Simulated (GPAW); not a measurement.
## K: convergence and level of theory in optics

How far do the settings move the optical read-outs of K? The cell comes from an older database entry, whose edges can differ from later determinations, mostly by under a per cent.

Program: GPAW 26.7.0. Level of theory: DFT, PBE, plane-wave PAW (GPAW data sets), scalar-relativistic, RPA, optical limit. Results are calculated unless marked as measured.

The database entry behind the starting cell lists a temperature near 5 K, so it need not match the best structure at ambient conditions.

### Step 1. Starting point

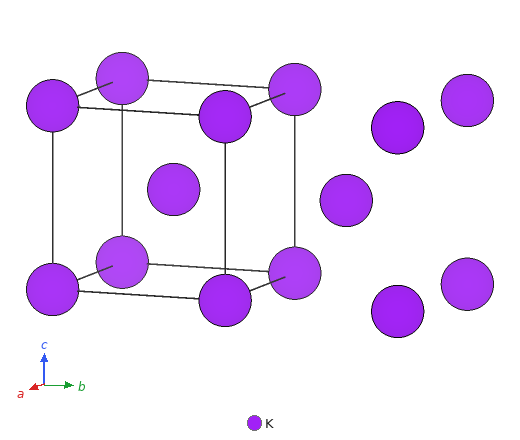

The starting structure, seen slightly off an axis (potassium purple). 1×2×1 cells are drawn. This picture shows the conventional cell, with its axes. Some periodic images of atoms are drawn too.

### Step 2. Ground state

First the ground state: is it a metal or has it a gap?

This step: DFT, PBE, plane-wave PAW (GPAW data sets), scalar-relativistic, ground state (GPAW 26.7.0).

Contents of gs.py:

```python
from ase import Atoms
from ase.dft.bandgap import bandgap
from gpaw import GPAW, PW, FermiDirac

atoms = Atoms(['K'],
              cell=[[-2.612500000000, 2.612500000000, 2.612500000000],
                    [2.612500000000, -2.612500000000, 2.612500000000],
                    [2.612500000000, 2.612500000000, -2.612500000000]],
              scaled_positions=[[0.000000000000, 0.000000000000, 0.000000000000]],
              pbc=[True, True, True])
atoms.calc = GPAW(mode=PW(500), xc='PBE', kpts={'size': (6, 6, 6), 'gamma': True},
                  occupations=FermiDirac(0.05), maxiter=150, txt='gs.txt')
print('energy (eV)', atoms.get_potential_energy())
print('Fermi level (eV)', atoms.calc.get_fermi_level())
print('valence electrons', atoms.calc.get_number_of_electrons())
print('gap (eV)', bandgap(atoms.calc, output=None)[0])
print('direct gap (eV)', bandgap(atoms.calc, direct=True, output=None)[0])
atoms.calc.write('gs.gpw')
```

On the command line:

```bash
> OMP_NUM_THREADS=1 python gs.py
```

Numbers of over 12 decimals in the logs are rounded to 6 here.

The log of the run:

```text
__  _  _
 | _ |_)|_||  |
 |__||  | ||/\| - 26.7.0

Versions:
  Python: 3.12.14
  ASE:    3.29.0
  Numpy:  2.5.5
  Scipy:  1.18.1
  Libxc:  7.0.0

Input parameters:
  mode=PW(ecut=500.0),
  kpts=MonkhorstPack(size=(6, 6, 6), gamma=True),
  maxiter=150,
  occupations=Occupations(name='fermi-dirac', width=0.05, fixmagmom=False),
  xc=XC(name='PBE')

Diagonalizing LCAO Hamiltonian
Converting LCAO to pw mode

       K

[...]
Fermi level: 1.133
Eigenvalues  # (at kpt = [0.000, 0.000, 0.000])
| band index |      eig [eV] | occ [0-2] |
|          0 |       -30.974 |     2.000 |
|          1 |       -14.455 |     2.000 |
|          2 |       -14.455 |     2.000 |
|          3 |       -14.455 |     2.000 |
|          4 |        -1.085 |     2.000 |

No gap
No difference between direct/indirect transitions

--- standard output ---
energy (eV) -1.197852
Fermi level (eV) 1.132720
valence electrons 9.0
gap (eV) 0.0
direct gap (eV) 0.0
[key lines of the parts left out:]
Converged in 8 steps
Free energy:      -1.205564
dipole moment: (-9.529204, -9.529204, -9.529204)  # |e|*Ang
```

It took 4.6 s on 1 thread of Arm Neoverse V1, shared host; peak memory 0.13 GiB.

Numbers from this step:

```
energy       : -1.198 eV
Fermi energy : 1.133 eV
electrons    : 9
```

There are states at the Fermi level within the smearing, so the occupations stay smeared and the carriers get a Drude term.

### Step 3. Bands for the response

At the fixed density, many empty bands are solved on the mesh of the response, since the spectrum sums over them.

This step: DFT, PBE, plane-wave PAW (GPAW data sets), scalar-relativistic, bands at fixed density (GPAW 26.7.0).

Contents of nscf.py:

```python
from ase.dft.bandgap import bandgap
from gpaw import GPAW, FermiDirac

calc = GPAW('gs.gpw').fixed_density(kpts={'size': (16, 16, 16), 'gamma': True}, nbands=46, convergence={'bands': 40},
                                    occupations=FermiDirac(0.05), txt='nscf.txt')
print('gap (eV)', bandgap(calc, output=None)[0])
print('direct gap (eV)', bandgap(calc, direct=True, output=None)[0])
print('top band over the Fermi level (eV)', min(calc.get_eigenvalues(kpt=k)[39] for k in range(len(calc.get_ibz_k_points()))) - calc.get_fermi_level())
calc.write('full.gpw', mode='all')
```

On the command line:

```bash
> OMP_NUM_THREADS=1 python nscf.py
```

The log of the run:

```text
Diagonalizing LCAO Hamiltonian
Converting LCAO to pw mode
convergence criteria:
- Maximum integral of absolute [eigenst]ate change: 4e-08 eV^2 / valence electron
maximum number of iterations: 150

SCF iterations
|iter     |      energy | eigst |  dens |
|iter:   1||             | +4.06 |       |
|iter:   2||             | +2.74 |       |
|iter:   3||             | +1.61 |       |
[...]
|iter:  11||             | -6.44 |       |
|iter:  12||             | -7.07 |       |
|iter:  13||             | -7.58c|       |
SCF steps: 13
  __  _  _
 | _ |_)|_||  |
 |__||  | ||/\| - 26.7.0

Versions:
  Python: 3.12.14
  ASE:    3.29.0
  Numpy:  2.5.5
  Scipy:  1.18.1
  Libxc:  7.0.0

Input parameters:
  mode=PW(ecut=500.0),
  convergence={'bands': 40},
  gpts=array([24, 24, 24]),
  kpts=MonkhorstPack(size=(16, 16, 16), gamma=True),
  maxiter=150,
  nbands=46,
  occupations=Occupations(name='fermi-dirac', width=0.05, fixmagmom=False),
  parallel={},
  xc=XC(name='PBE')

--- standard output ---
gap (eV) 0.0
direct gap (eV) 0.0
top band over the Fermi level (eV) 27.795767
```

Run time: 4.3 min. Hardware: 1 thread; peak memory 0.37 GiB.

### Step 4. Dielectric function, RPA

Local fields let the induced charge screen the field inside the cell, which as a rule lowers ε, most along directions where the density is uneven.

This step: DFT, PBE, plane-wave PAW (GPAW data sets), scalar-relativistic, RPA, optical limit (GPAW 26.7.0).

Contents of df.py:

```python
from gpaw.response.df import DielectricFunction

df = DielectricFunction('full.gpw', frequencies={'type': 'nonlinear', 'domega0': 0.03, 'omega2': 8},
                        ecut=30,
                        eta=0.2,
                        nbands=40,
                        rate=0.03,
                        txt='df.txt')
for direction in ['x']:
    df.get_dielectric_function(xc='RPA', direction=direction, filename=f'df_{direction}.csv')
```

On the command line:

```bash
> OMP_NUM_THREADS=1 python df.py
```

The log of the run:

```text
Using integrator: PointIntegrator
NonLinearFrequencyDescriptor(from 0.000 to 64.253 eV, 496 points)
Nonperiodic BCs:  [False False False]
Using integrator: PointIntegrator
NonLinearFrequencyDescriptor(from 0.000 to 64.253 eV, 496 points)
Nonperiodic BCs:  [False False False]
Using integrator: PointIntegrator

Calculating chi0 body with:
    Ground state adapter containing:
    Number of spins: 1
    Number of kpoints: 4096
    Number of irreducible kpoints: 145
    Number of completely occupied states: 4
    Number of partially occupied states: 6

[...]
Integral kind: spectral function wings

Calculating drude chi0 with:
    Number of frequency points:496
    Plasma frequency decay rate: 0.03 eV

    Ground state adapter containing:
    Number of spins: 1
    Number of kpoints: 4096
    Number of irreducible kpoints: 145
    Number of completely occupied states: 4
    Number of partially occupied states: 6

Symmetries of q_c:
    Direct symmetries (Uq -> q): 48
    Indirect symmetries (TUq -> q): 0
In total 48 allowed symmetries.

145 groups of equivalent kpoints. 96.4599609375% reduction.

Integral kind: intraband
Plasma frequency:
[[4.17-0.j 0.  +0.j 0.  +0.j]
 [0.  +0.j 4.17-0.j 0.  -0.j]
 [0.  +0.j 0.  -0.j 4.17-0.j]]
```

Run time: 29 s. Hardware: 1 thread; peak memory 0.2 GiB.

Numbers from this step:

* main peak of the optical conductivity above 1 eV, first axis: 18.92 eV
* centre of weight of the strongest loss peak in the window: 3.714 eV

Im ε, E ∥ x against photon energy; read off at these points:

| photon energy (eV) | Im ε, E ∥ x |
| --- | --- |
| 1 | 1.10 |
| 2 | 0.246 |
| 3 | 0.115 |
| 4 | 0.0820 |
| 5 | 0.141 |
| 6 | 0.177 |
| 7 | 0.218 |
| 8 | 0.166 |
| 9 | 0.0877 |
| 10 | 0.0455 |
| 11 | 0.0271 |
| 12 | 0.0291 |
| 13 | 0.0164 |
| 14 | 0.0209 |
| 15 | 0.0247 |
| 16 | 0.104 |
| 17 | 0.131 |
| 18 | 0.147 |
| 19 | 0.193 |

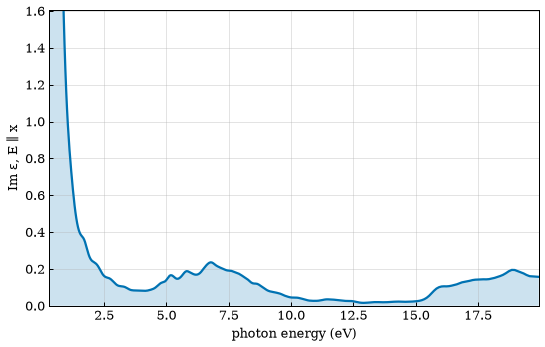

Im ε, E ∥ x against photon energy.

### Step 5. Local-field cutoff, 130 eV

Local fields come from the short-wavelength part of the response; the cutoff sets how many plane waves describe it.

df.py, as its differences from that of step 4:

```diff
@@ -3,3 +3,3 @@
 df = DielectricFunction('full.gpw', frequencies={'type': 'nonlinear', 'domega0': 0.03, 'omega2': 8},
-                        ecut=30,
+                        ecut=130,
                         eta=0.2,
```

On the command line:

```bash
> OMP_NUM_THREADS=1 python df.py
```

The log of the run:

```text
Using integrator: PointIntegrator
NonLinearFrequencyDescriptor(from 0.000 to 64.253 eV, 496 points)
Nonperiodic BCs:  [False False False]
Using integrator: PointIntegrator
NonLinearFrequencyDescriptor(from 0.000 to 64.253 eV, 496 points)
Nonperiodic BCs:  [False False False]
Using integrator: PointIntegrator

Calculating chi0 body with:
    Ground state adapter containing:
    Number of spins: 1
    Number of kpoints: 4096
    Number of irreducible kpoints: 145
    Number of completely occupied states: 4
    Number of partially occupied states: 6

[...]
Integral kind: spectral function wings

Calculating drude chi0 with:
    Number of frequency points:496
    Plasma frequency decay rate: 0.03 eV

    Ground state adapter containing:
    Number of spins: 1
    Number of kpoints: 4096
    Number of irreducible kpoints: 145
    Number of completely occupied states: 4
    Number of partially occupied states: 6

Symmetries of q_c:
    Direct symmetries (Uq -> q): 48
    Indirect symmetries (TUq -> q): 0
In total 48 allowed symmetries.

145 groups of equivalent kpoints. 96.4599609375% reduction.

Integral kind: intraband
Plasma frequency:
[[4.17-0.j 0.  +0.j 0.  +0.j]
 [0.  +0.j 4.17-0.j 0.  -0.j]
 [0.  +0.j 0.  -0.j 4.17-0.j]]
```

Elapsed: 47 s, on 1 thread; peak memory 1.3 GiB.

Read-outs, printed or worked out from the files:

| Property | Result |
| --- | --- |
| centre of weight of the strongest loss peak in the window | 3.761 eV |

The runs together. Table of Im ε by photon energy; read off at these points:

| photon energy (eV) | base run | local-field cutoff, 130 eV |
| --- | --- | --- |
| 2 | 0.246 | 0.245 |
| 4 | 0.0820 | 0.0796 |
| 6 | 0.177 | 0.162 |
| 8 | 0.166 | 0.144 |
| 10 | 0.0455 | 0.0380 |
| 12 | 0.0291 | 0.0225 |
| 14 | 0.0209 | 0.0159 |
| 16 | 0.104 | 0.114 |
| 18 | 0.147 | 0.137 |

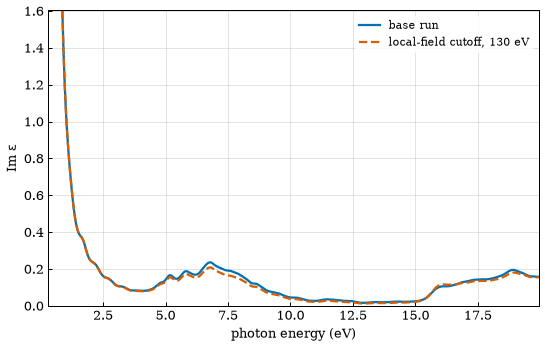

Im ε, plotted against photon energy.

The centre of weight of the strongest loss peak goes from 3.71 to 3.76 eV, at about the same cost with the bands' step included (this step alone took 47 s, against 29 s).

### Step 6. Another setting tried

In this try the input is made faulty on purpose, to show what that does.

This step: DFT, PBE, plane-wave PAW (GPAW data sets), scalar-relativistic, linear-response TDDFT with the alda2 kernel, optical limit (GPAW 26.7.0).

Contents of df.py:

```python
from gpaw.response.df import DielectricFunction

df = DielectricFunction('full.gpw', frequencies={'type': 'nonlinear', 'domega0': 0.03, 'omega2': 8},
                        ecut=30,
                        eta=0.2,
                        nbands=40,
                        rate=0.03,
                        txt='df.txt')
for direction in ['x']:
    df.get_dielectric_function(xc='ALDA2', direction=direction, filename=f'df_{direction}.csv')
```

On the command line:

```bash
> OMP_NUM_THREADS=1 python df.py
```

The log of the run:

```text
Using integrator: PointIntegrator
NonLinearFrequencyDescriptor(from 0.000 to 64.253 eV, 496 points)
Nonperiodic BCs:  [False False False]
Using integrator: PointIntegrator
NonLinearFrequencyDescriptor(from 0.000 to 64.253 eV, 496 points)
Nonperiodic BCs:  [False False False]
Using integrator: PointIntegrator

Calculating chi0 body with:
    Ground state adapter containing:
    Number of spins: 1
    Number of kpoints: 4096
    Number of irreducible kpoints: 145
    Number of completely occupied states: 4
    Number of partially occupied states: 6

    Linear response parametrization:
    q_c: [0.0, 0.0, 0.0]
    Number of frequency points: 496
    Planewave cutoff: 30.0
    Number of bands: 40
    Number of planewaves: 19
    Broadening (eta): 0.2

Integrating chi0 body.

Symmetries of q_c:
    Direct symmetries (Uq -> q): 48
    Indirect symmetries (TUq -> q): 0
In total 48 allowed symmetries.

145 groups of equivalent kpoints. 96.4599609375% reduction.

Integral kind: spectral function

Calculating chi0 optical extensions with:
    Ground state adapter containing:
    Number of spins: 1
    Number of kpoints: 4096
    Number of irreducible kpoints: 145
    Number of completely occupied states: 4
    Number of partially occupied states: 6

    Linear response parametrization:
    Number of frequency points: 496
    Planewave cutoff: 30.0
    Number of bands: 40
    Number of planewaves: 19
    Broadening (eta): 0.2
Integrating chi0 head and wings.

Symmetries of q_c:
    Direct symmetries (Uq -> q): 48
    Indirect symmetries (TUq -> q): 0
In total 48 allowed symmetries.

145 groups of equivalent kpoints. 96.4599609375% reduction.

Integral kind: spectral function wings

Calculating drude chi0 with:
    Number of frequency points:496
    Plasma frequency decay rate: 0.03 eV

    Ground state adapter containing:
    Number of spins: 1
    Number of kpoints: 4096
    Number of irreducible kpoints: 145
    Number of completely occupied states: 4
    Number of partially occupied states: 6

Symmetries of q_c:
    Direct symmetries (Uq -> q): 48
    Indirect symmetries (TUq -> q): 0
In total 48 allowed symmetries.

145 groups of equivalent kpoints. 96.4599609375% reduction.

Integral kind: intraband
Plasma frequency:
[[4.17-0.j 0.  +0.j 0.  +0.j]
 [0.  +0.j 4.17-0.j 0.  -0.j]
 [0.  +0.j 0.  -0.j 4.17-0.j]]

--- standard output ---
[traceback left out]
AssertionError
```

Wall time 28 s (1 thread); peak memory 0.2 GiB.

The run ended with an error.

The fault put into the input: a kernel that the program lacks.

The cure is a kernel that the program knows, such as RPA or ALDA.

### Step 7. ALDA kernel

The adiabatic LDA kernel adds short-range exchange and correlation to the response; in crystals it binds no excitons.

This step: DFT, PBE, plane-wave PAW (GPAW data sets), scalar-relativistic, linear-response TDDFT with the ALDA kernel, optical limit (GPAW 26.7.0).

df.py, as its differences from that of step 6:

```diff
@@ -9,2 +9,2 @@
 for direction in ['x']:
-    df.get_dielectric_function(xc='ALDA2', direction=direction, filename=f'df_{direction}.csv')
+    df.get_dielectric_function(xc='ALDA', direction=direction, filename=f'df_{direction}.csv')
```

On the command line:

```bash
> OMP_NUM_THREADS=1 python df.py
```

The log of the run:

```text
Using integrator: PointIntegrator
NonLinearFrequencyDescriptor(from 0.000 to 64.253 eV, 496 points)
Nonperiodic BCs:  [False False False]
Using integrator: PointIntegrator
NonLinearFrequencyDescriptor(from 0.000 to 64.253 eV, 496 points)
Nonperiodic BCs:  [False False False]
Using integrator: PointIntegrator

Calculating chi0 body with:
    Ground state adapter containing:
    Number of spins: 1
    Number of kpoints: 4096
    Number of irreducible kpoints: 145
    Number of completely occupied states: 4
    Number of partially occupied states: 6

[...]
Integral kind: spectral function wings

Calculating drude chi0 with:
    Number of frequency points:496
    Plasma frequency decay rate: 0.03 eV

    Ground state adapter containing:
    Number of spins: 1
    Number of kpoints: 4096
    Number of irreducible kpoints: 145
    Number of completely occupied states: 4
    Number of partially occupied states: 6

Symmetries of q_c:
    Direct symmetries (Uq -> q): 48
    Indirect symmetries (TUq -> q): 0
In total 48 allowed symmetries.

145 groups of equivalent kpoints. 96.4599609375% reduction.

Integral kind: intraband
Plasma frequency:
[[4.17-0.j 0.  +0.j 0.  +0.j]
 [0.  +0.j 4.17-0.j 0.  -0.j]
 [0.  +0.j 0.  -0.j 4.17-0.j]]
```

It took 29 s on 1 thread; peak memory 0.34 GiB.

Read-outs, printed or worked out from the files:

```
centre of weight of the strongest loss peak in the window : 3.643 eV
```

The runs together. The Im ε by photon energy; read off at these points:

| photon energy (eV) | base run | ALDA kernel |
| --- | --- | --- |
| 2 | 0.246 | 0.249 |
| 4 | 0.0820 | 0.0842 |
| 6 | 0.177 | 0.186 |
| 8 | 0.166 | 0.136 |
| 10 | 0.0455 | 0.0298 |
| 12 | 0.0291 | 0.0162 |
| 14 | 0.0209 | 0.0156 |
| 16 | 0.104 | 0.142 |
| 18 | 0.147 | 0.310 |

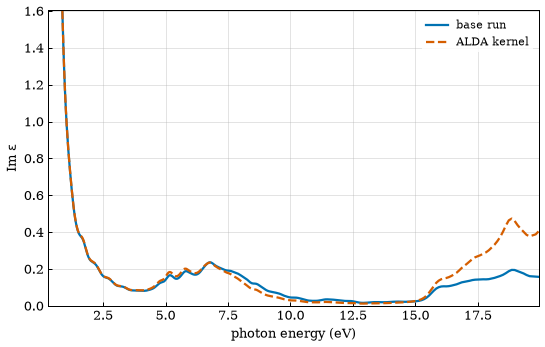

Im ε, plotted against photon energy.

The centre of weight of the strongest loss peak goes from 3.71 to 3.64 eV, at about the same cost with the bands' step included (this step alone took 29 s, against 29 s).

### Step 8. Carrier damping, 0.4 eV

The Drude term's damping is changed.

This step: DFT, PBE, plane-wave PAW (GPAW data sets), scalar-relativistic, RPA, optical limit (GPAW 26.7.0).

Contents of df.py:

```python
from gpaw.response.df import DielectricFunction

df = DielectricFunction('full.gpw', frequencies={'type': 'nonlinear', 'domega0': 0.03, 'omega2': 8},
                        ecut=30,
                        eta=0.2,
                        nbands=40,
                        rate=0.4,
                        txt='df.txt')
for direction in ['x']:
    df.get_dielectric_function(xc='RPA', direction=direction, filename=f'df_{direction}.csv')
```

On the command line:

```bash
> OMP_NUM_THREADS=1 python df.py
```

The log of the run:

```text
Using integrator: PointIntegrator
NonLinearFrequencyDescriptor(from 0.000 to 64.253 eV, 496 points)
Nonperiodic BCs:  [False False False]
Using integrator: PointIntegrator
NonLinearFrequencyDescriptor(from 0.000 to 64.253 eV, 496 points)
Nonperiodic BCs:  [False False False]
Using integrator: PointIntegrator

Calculating chi0 body with:
    Ground state adapter containing:
    Number of spins: 1
    Number of kpoints: 4096
    Number of irreducible kpoints: 145
    Number of completely occupied states: 4
    Number of partially occupied states: 6

[...]
Integral kind: spectral function wings

Calculating drude chi0 with:
    Number of frequency points:496
    Plasma frequency decay rate: 0.4 eV

    Ground state adapter containing:
    Number of spins: 1
    Number of kpoints: 4096
    Number of irreducible kpoints: 145
    Number of completely occupied states: 4
    Number of partially occupied states: 6

Symmetries of q_c:
    Direct symmetries (Uq -> q): 48
    Indirect symmetries (TUq -> q): 0
In total 48 allowed symmetries.

145 groups of equivalent kpoints. 96.4599609375% reduction.

Integral kind: intraband
Plasma frequency:
[[4.17-0.j 0.  +0.j 0.  +0.j]
 [0.  +0.j 4.17-0.j 0.  -0.j]
 [0.  +0.j 0.  -0.j 4.17-0.j]]
```

Wall time 29 s (1 thread); peak memory 0.2 GiB.

Numbers from this step:

- centre of weight of the strongest loss peak in the window: 3.729 eV

The runs together. Table of Im ε by photon energy; read off at these points:

| photon energy (eV) | base run | carrier damping, 0.4 eV |
| --- | --- | --- |
| 2 | 0.246 | 1.72 |
| 4 | 0.0820 | 0.279 |
| 6 | 0.177 | 0.236 |
| 8 | 0.166 | 0.191 |
| 10 | 0.0455 | 0.0583 |
| 12 | 0.0291 | 0.0365 |
| 14 | 0.0209 | 0.0256 |
| 16 | 0.104 | 0.107 |
| 18 | 0.147 | 0.149 |

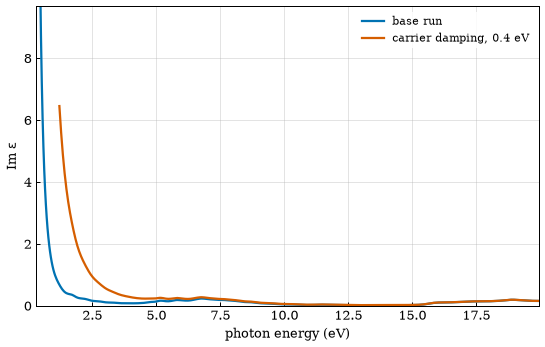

Im ε against photon energy.

The conductivity's main peak above 1 eV stays at 18.9 eV and the centre of weight of the strongest loss peak goes from 3.71 to 3.73 eV, at about the same cost with the bands' step included (this step alone took 29 s, against 29 s).

(Part 1 of 2 ends here.)

[Machine, clock and banner lines and Python warnings are left out of the logs.]

[Logs are printed without paths, hosts, clocks, repeated set-up lines and the standing remarks that a program may print on its own settings, such as how far it seeks lower states.]

[Hosts, paths, dates, database ids (printed as entryN), source tags and the programs' standing remarks are cut or masked in the printed files.]
